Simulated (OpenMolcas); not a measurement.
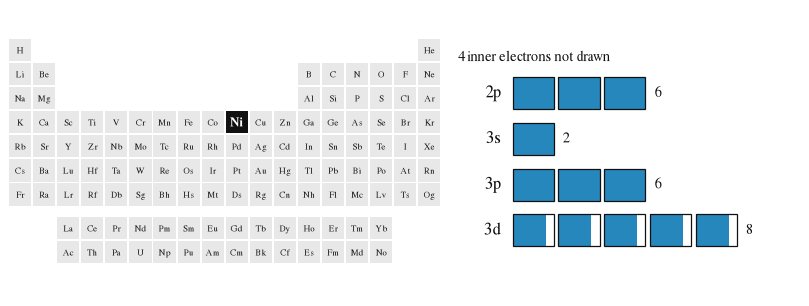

Fig. 1: Left, the place of nickel in the periodic table; right, the outer shells of the leading configuration of the lowest level: a box for each of the 2l + 1 orbitals, shaded by the share of the shell that is filled, with the electron count at the right.

Run report: Ni²⁺, multiconfigurational calculation

- system: Ni²⁺, among 6 point charges of −1.5 e at 1.99 Å, tetragonal octahedron (D4h), axial distortion 1.04, whose field is part of the energies.
- method: state-averaged SS-CASPT2, IPEA shift 0.25, imaginary shift 0.1 hartree, closed shells 3s 3p correlated, active space 8 electrons in the shell 3d, basis ANO-RCC-VDZP, DKH2 scalar Hamiltonian, spin-orbit coupling by RASSI with atomic mean-field integrals (OpenMolcas)

## Input file
```
&GATEWAY
Coord
1

Ni 0.0 0.0 0.0
Basis=ANO-RCC-VDZP
Group=XYZ
NoMove
AngMom=0.0 0.0 0.0
AMFI
XField
3 Angstrom 0
1.990000 0.000000 0.000000 -1.500000
0.000000 1.990000 0.000000 -1.500000
0.000000 0.000000 2.069600 -1.500000
&SEWARD
&RASSCF
FileOrb=start.orb
Symmetry=1
Spin=3
nActEl=8 0 0
Inactive=3 6
Ras2=5 0
CIRoot=10 10 1
SDav=10
CIMx=300
Iter=120 100
PrWF=0.3
OrbListing=Nothing
MaxOrb=0
>>> COPY $Project.JobIph JOB001
&RASSCF
FileOrb=start.orb
Symmetry=1
Spin=1
nActEl=8 0 0
Inactive=3 6
Ras2=5 0
CIRoot=15 15 1
SDav=15
CIMx=300
Iter=120 100
PrWF=0.3
OrbListing=Nothing
MaxOrb=0
>>> COPY $Project.JobIph JOB002
&RASSI
NrOfJobIphs=2 10 15
1 2 3 4 5 6 7 8 9 10
1 2 3 4 5 6 7 8 9 10 11 12 13 14 15
IphNames
JOB001
JOB002
EJob
SpinOrbit
DIPRint=1.0
SOCoupling=1000.0
Subsets=2
Property=9
'ANGMOM' 1 'ANGMOM' 2 'ANGMOM' 3 'MLTPL  1' 1 'MLTPL  1' 2 'MLTPL  1' 3
'AMFI' 1 'AMFI' 2 'AMFI' 3
SOProperty=3
'ANGMOM' 1 'ANGMOM' 2 'ANGMOM' 3
>>> COPY JOB001 $Project.JobIph
&CASPT2
Multistate=10 1 2 3 4 5 6 7 8 9 10
NoMult
Frozen=2 3
IPEA=0.25
Imaginary=0.1
MaxIter=60
WThr=0.0 0.3 0.05
PrWF=0.5
NoMix
>>> COPY JOB002 $Project.JobIph
&CASPT2
Multistate=15 1 2 3 4 5 6 7 8 9 10 11 12 13 14 15
NoMult
Frozen=2 3
IPEA=0.25
Imaginary=0.1
MaxIter=60
WThr=0.0 0.3 0.05
PrWF=0.5
NoMix
```

The file start.orb holds starting orbitals from an earlier step. A driver script formed the levels outside the program, from RASSI's spin-orbit matrix and the CASPT2 energies (for multi-state variants, the effective Hamiltonian), averaged over the components of each term or state. The log and the time are those of the CASPT2 step.

Command:
```bash
OMP_NUM_THREADS=1 MOLCAS_MEM=1689 MOLCAS_PROJECT=a pymolcas a.inp > a.log  # once for each step of the input, in one work folder
```

## Log (extracts)
```
--- CASPT2 ---
Orbital specifications:
      -----------------------

      Symmetry species                           1   2
                                                ag  au
      Frozen orbitals                            2   3
      Inactive orbitals                          1   3
      Active orbitals                            5   0
      Secondary orbitals                         7  13
      Deleted orbitals                           0   0
      Number of basis functions                 15  19
Type of calculation                        SS-CASPT2
      Fock operator                              state-specific
      IPEA shift                                 0.25
      Real shift                                 0.00
      Imaginary shift                            0.10
      The input orbitals will be transformed to quasi-canonical
Reference energy:       -1522.9293709146
      E2 (Non-variational):      -0.4662183371
      Shift correction:          -0.0001289853
      E2 (Variational):          -0.4663473223
      Total energy:           -1523.3957182369
      Residual norm:              0.0000000844
      Reference weight:           0.93442
      Contributions to the CASPT2 correlation energy
      Active & Virtual Only:         -0.2326319277
      One Inactive Excited:          -0.1794048482
      Two Inactive Excited:          -0.0541815612
Reference energy:       -1522.9150401705
      E2 (Non-variational):      -0.4647433427
      Shift correction:          -0.0001284840
      E2 (Variational):          -0.4648718267
      Total energy:           -1523.3799119973
      Residual norm:              0.0000003522
      Reference weight:           0.93465
      Contributions to the CASPT2 correlation energy
      Active & Virtual Only:         -0.2314814841
      One Inactive Excited:          -0.1790710019
      Two Inactive Excited:          -0.0541908567
::    CASPT2 Root  1     Total energy:  -1523.39571824
::    CASPT2 Root  2     Total energy:  -1523.37991200
::    CASPT2 Root  3     Total energy:  -1523.37991199
::    CASPT2 Root  4     Total energy:  -1523.37714303
::    CASPT2 Root  5     Total energy:  -1523.36711101
::    CASPT2 Root  6     Total energy:  -1523.36711101
::    CASPT2 Root  7     Total energy:  -1523.36845093
::    CASPT2 Root  8     Total energy:  -1523.30403615
::    CASPT2 Root  9     Total energy:  -1523.29988886
::    CASPT2 Root 10     Total energy:  -1523.29988903
--- CASPT2 ---
Orbital specifications:
      -----------------------

      Symmetry species                           1   2
                                                ag  au
      Frozen orbitals                            2   3
      Inactive orbitals                          1   3
      Active orbitals                            5   0
      Secondary orbitals                         7  13
      Deleted orbitals                           0   0
      Number of basis functions                 15  19
Type of calculation                        SS-CASPT2
      Fock operator                              state-specific
      IPEA shift                                 0.25
      Real shift                                 0.00
      Imaginary shift                            0.10
      The input orbitals will be transformed to quasi-canonical
Reference energy:       -1522.8478232953
      E2 (Non-variational):      -0.4806779724
      Shift correction:          -0.0001374148
      E2 (Variational):          -0.4808153872
      Total energy:           -1523.3286386826
      Residual norm:              0.0000007191
      Reference weight:           0.93152
      Contributions to the CASPT2 correlation energy
      Active & Virtual Only:         -0.2388159096
      One Inactive Excited:          -0.1808828989
      Two Inactive Excited:          -0.0609791639
Reference energy:       -1522.8466763774
      E2 (Non-variational):      -0.4801346440
      Shift correction:          -0.0001361275
      E2 (Variational):          -0.4802707715
      Total energy:           -1523.3269471489
      Residual norm:              0.0000000653
      Reference weight:           0.93172
      Contributions to the CASPT2 correlation energy
      Active & Virtual Only:         -0.2385042958
      One Inactive Excited:          -0.1807164392
      Two Inactive Excited:          -0.0609139091
::    CASPT2 Root  1     Total energy:  -1523.32863868
::    CASPT2 Root  2     Total energy:  -1523.32694715
::    CASPT2 Root  3     Total energy:  -1523.31793877
::    CASPT2 Root  4     Total energy:  -1523.31793877
::    CASPT2 Root  5     Total energy:  -1523.31480548
::    CASPT2 Root  6     Total energy:  -1523.27809146
::    CASPT2 Root  7     Total energy:  -1523.28197834
::    CASPT2 Root  8     Total energy:  -1523.27213964
::    CASPT2 Root  9     Total energy:  -1523.27213964
::    CASPT2 Root 10     Total energy:  -1523.27179248
::    CASPT2 Root 11     Total energy:  -1523.26694135
::    CASPT2 Root 12     Total energy:  -1523.26579669
::    CASPT2 Root 13     Total energy:  -1523.26579669
::    CASPT2 Root 14     Total energy:  -1523.26489420
::    CASPT2 Root 15     Total energy:  -1523.13942690
```

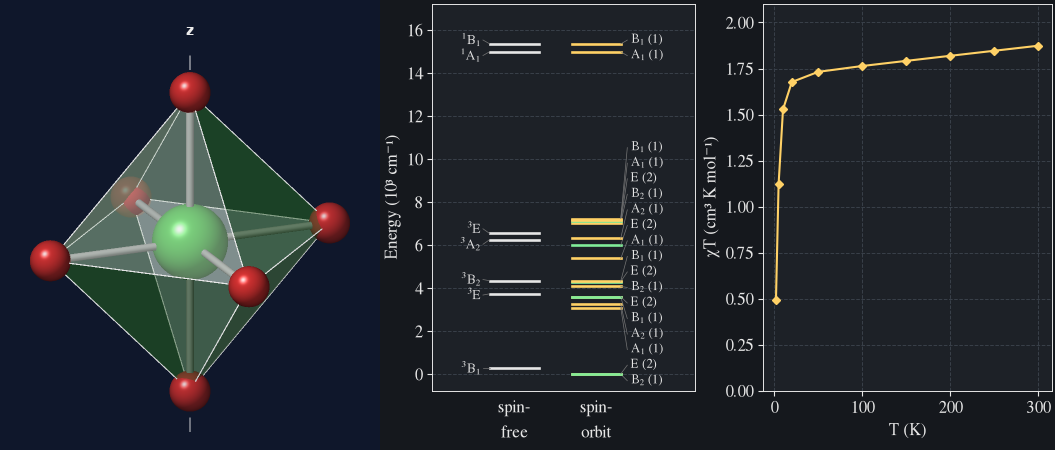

Fig. 2: Ni²⁺ (3d⁸) among 6 point charges of −1.5 e at 1.99 Å, arranged as: tetragonal octahedron (D4h), axial distortion 1.04, with its levels and susceptibility. Labels give the representation in O, Td, D4 or D3 as the site allows (double group for half-integer spin) where it could be assigned and, in brackets, the degeneracy; spin-free states, where drawn, share the zero of the spin-orbit levels. Powder susceptibility by Van Vleck's formula. The ground level is B₂, non-degenerate, 100 % from states of spin multiplicity 3. The next level lies at 9.9 cm⁻¹ (E). The lowest spin-free state is ³B₁, from the free-ion F term; of the same spin there follow at 3,470 cm⁻¹ (³E), 4,080 cm⁻¹ (³B₂) and 5,980 cm⁻¹ (³A₂) above it. χT is 0.491 cm³ K mol⁻¹ at 2 K and 1.87 at 300 K, an effective moment of 3.87 μB.

## Key numbers

```
                                 quantity                      value
                                  outcome                  converged
      energy of the lowest spin-free term        −1523.39572 hartree
    energy of the lowest spin-orbit level        −1523.39692 hartree
                CASPT2 correlation energy            −0.4663 hartree
largest spread among components of a term                   0.0 cm⁻¹
                  lowest reference weight                      0.926
                                 hardware  1 CPU thread, shared host
                                wall time                      1.6 s
```

## Remarks

Caveats: point charges lack covalency, field too small at true ligand charges.
